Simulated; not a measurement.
**CHClGe (singlet): trial inputs and their diagnosis at a displaced geometry (v2)**

2 inputs are run for CHClGe (singlet) as typed; the log has to tell whether the result can be used and what must change.

Method: the settings change from run to run; program: unnamed code, Gaussian basis.

## Step 1: What is computed

The geometry is a PBE0/def2-TZVP stationary point (not a proven minimum) with its atoms shifted at random (size 0.100 Å). No spin-orbit coupling is included. The filled d shell of Ge counts as core when cores are frozen.

4 atoms, charge 0, spin multiplicity 1.

Atoms are counted from 1 here; the program's logs count them from 0.

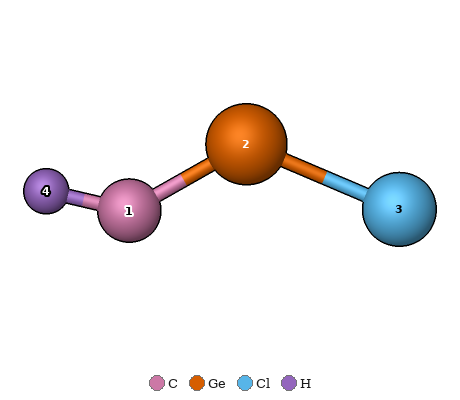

The structure; carbon pink, germanium orange, chlorine blue, hydrogen purple; atoms are numbered from 1 in the order of the file.

## Step 2: Input 1

Input file in.yaml:

```yaml
crystal:
  periodic: [false, false, false]
  atoms:
    - {symbol: C, position_ang: [0.124765, -0.788783, 1.820650]}
    - {symbol: Ge, position_ang: [-0.040109, 0.270489, 0.450577]}
    - {symbol: Cl, position_ang: [0.036511, -0.267143, -1.622893]}
    - {symbol: H, position_ang: [0.119620, -0.697943, 2.916093]}
basis:
  gaussian: {orbitals: 6-31G}
hamiltonian: {xc: pbe}
correlation: {method: fic_mrcisd_q, electrons: outside_noble_gas, active_space: {window: {electrons: 2, orbitals: 2}}}
```

Started as:

```
> dft run in.yaml --threads 1 --pin off --events-out ev --progress --plain --max-ram 2393MiB
```

Standard output:

```text
Error: invalid value for `correlation.active_space`: it starts from restricted Hartree–Fock orbitals; set hamiltonian.xc: hf without magnetization.spin_polarized
```

Wall time 0.03 s (1 thread of Intel Xeon 6975P-C, shared host).

**Diagnosis.** The run was refused. An active space is asked on a functional's orbitals. To mend it, start from Hartree-Fock.

## Step 3: Input 2

Input file in.yaml:

```yaml
crystal:
  periodic: [false, false, false]
  atoms:
    - {symbol: C, position_ang: [0.124765, -0.788783, 1.820650]}
    - {symbol: Ge, position_ang: [-0.040109, 0.270489, 0.450577]}
    - {symbol: Cl, position_ang: [0.036511, -0.267143, -1.622893]}
    - {symbol: H, position_ang: [0.119620, -0.697943, 2.916093]}
basis:
  gaussian: {orbitals: cc-pVDZ}
magnetization: {spin_polarized: true, initial_magnetization: 6}
hamiltonian: {xc: hf}
output: {forces: true, orbitals: {seedname: orbitals}}
```

Same command.

Standard output, shortened:

```text
Functional definition: HF
  name "HF"
  cite "Fock, Z. Phys. 61, 126 (1930) doi:10.1007/BF01340294"
  parent pbe
[...]
700 factors; integrals over basis functions are off by at most 7.5e-4 eV
[...]
mean field -70011.80695647 eV, -2572.8864499431 hartree, gradient 1.4e-7 eV, S^2 12.019729; 4 other end points of the search recorded, 0 dependent functions left out
[...]
reference -70011.80695647 eV, -2572.8864499431 hartree; 31, 25 occupied and 33, 39 virtual orbitals, 700 factors
Total energy: -70011.80695647 eV, -2572.8864499431 hartree
Atom 0 at     0.124765    -0.788783     1.820650 Å, force     0.633785    -3.987350     7.972695 eV/Å
Atom 1 at    -0.040109     0.270489     0.450577 Å, force    -0.838491     5.516284     1.036671 eV/Å
Atom 2 at     0.036511    -0.267143    -1.622893 Å, force     0.167827    -1.255350    -8.853903 eV/Å
Atom 3 at     0.119620    -0.697943     2.916093 Å, force     0.036879    -0.273584    -0.155463 eV/Å
Dipole moment:     0.006961    -0.049033    -0.462268 e Å
```

Run time: 10 s. Hardware: 1 thread of Intel Xeon 6975P-C, shared host.

Diagnosis: The run converged, which proves nothing about the input. Far too many unpaired electrons are asked for. Its energy belongs to the state of multiplicity 7, not to the singlet that was meant. Cure: set initial_magnetization to that of the wanted state.

## Step 4: How the runs ended

| input | level | ended | cause | time |
| --- | --- | --- | --- | --- |
| 1 | MRCISD+Q(2,2)/6-31G | refused | an active space is asked on a functional's orbitals | 0.03 s |
| 2 | HF/cc-pVDZ | converged | far too many unpaired electrons are asked for | 10 s |

1 refused, 1 converged. The input that converges on a wrong geometry or spin is the dangerous one: no error points at it, so geometry and ⟨S²⟩ have to be checked.
